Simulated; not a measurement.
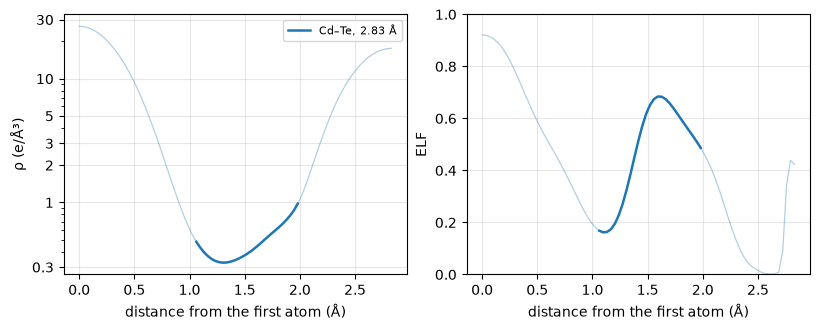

CdTe. Valence pseudo-density and electron localisation function along straight lines between neighbouring atoms. Thin, pale parts lie inside the atomic spheres.

Space group F-43m.

Method: Kohn-Sham DFT of a periodic cell, PBE-EpsX, built-in PAW.

Core electrons are frozen (PAW), and the valence fields are smoothed inside the atomic spheres.

Input

```
crystal:
  lattice:
    - [0.0, 3.2678590959, 3.2678590959]
    - [3.2678590959, 0.0, 3.2678590959]
    - [3.2678590959, 3.2678590959, 0.0]
  atoms:
    - { symbol: Te, position: [0.75, 0.75, 0.75] }
    - { symbol: Cd, position: [0.0, 0.0, 0.0] }
hamiltonian:
  xc:
    exchange: pbe
    correlation: pbe
    exx: { coeff: inverse_dielectric }
  pseudopotentials: { kind: paw }
kpoints:
  mp_grid: { grid: [4, 4, 4] }
scf:
  occupations: { method: fermi_dirac, width: 0.05 }
output:
  forces: true
  stress: true
  eigenvalues: true
  write_density: true
  write_potential: true
  elf: true
  volumetric_format: npy
```

Run with:

```sh
dft run input.yaml --threads 2 --pin off --max-ram 5632MiB --backend cpu --events-out ev --progress --plain --runs-dir out
```

Below, planes, directions and counts refer to the conventional cell (a = 6.54 Å, b = 6.54 Å, c = 6.54 Å, α = 90.00°, β = 90.00°, γ = 90.00°).

Q: What can be read from the curves?

A: Cd–Te (2.83 Å): the density is about 0.34 e/Å³ at the midpoint; the ELF peaks at about 0.70 in the valence shell of Te, 1.2 Å from its nucleus, and is about 0.50 at the midpoint.

The PBE-EpsX single point behind this (2 atoms in its input) took 15 s of wall time on 2 threads of Intel Xeon 6975P-C (Granite Rapids), with a peak memory of 1 GiB. The host was shared with other jobs. The program was a development build.
